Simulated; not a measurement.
# HfO₂: density of states around the gap, and what it means for S

HfO₂, cubic, space group Fm3̄m (No. 225), a = 5.115 Å. Bands from the unnamed code (r²SCAN, 18 × 18 × 18 k-points) were interpolated to a fine mesh. The curves assume rigid bands and one relaxation time τ for all carriers. The run uses the measured cell.

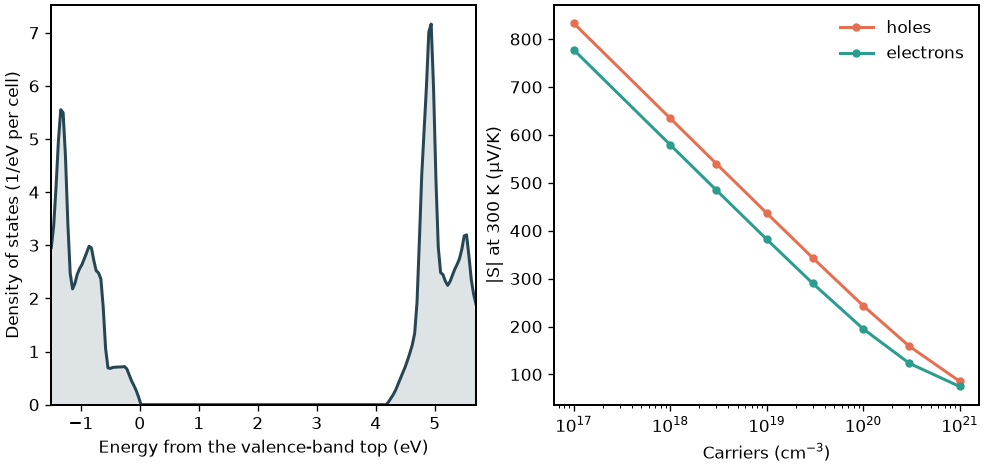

The computed gap is 4.21 eV; gaps from r²SCAN are as a rule too small. Within 0.3 eV of the edges of the gap the cell has 0.14 states below and 0.11 above, both spins counted. Where an edge holds more states, the same number of carriers leaves the Fermi level further out of the band, so |S| is larger for holes: 243 against 195 µV/K for electrons at 10²⁰ cm⁻³. A crystal with so wide a gap can hardly be doped like this; the curves show what its bands alone would give. Spin–orbit coupling is left out; it would split the bands at the edges, which can change the curves for holes most. Pure HfO₂ takes this form only at high temperature.

Wall times in the study that this comes from, which may hold more runs than are used here (unnamed code, r2SCAN, HfO2, 3 atoms, k-mesh 8×8×8, cutoff 500 eV), all on 2 threads of Arm Neoverse V2, shared host:

| run | dense mesh | runs | wall time |
| --- | --- | --- | --- |
| SCF | – | 1 | 2.1 s |
| SCF, dense-mesh levels and bands, from a saved state | 18×18×18 | 1 | 6.7 s |
| SCF and states at listed k-points, from a saved state | – | 3 | 1.9 to 6.4 s each |
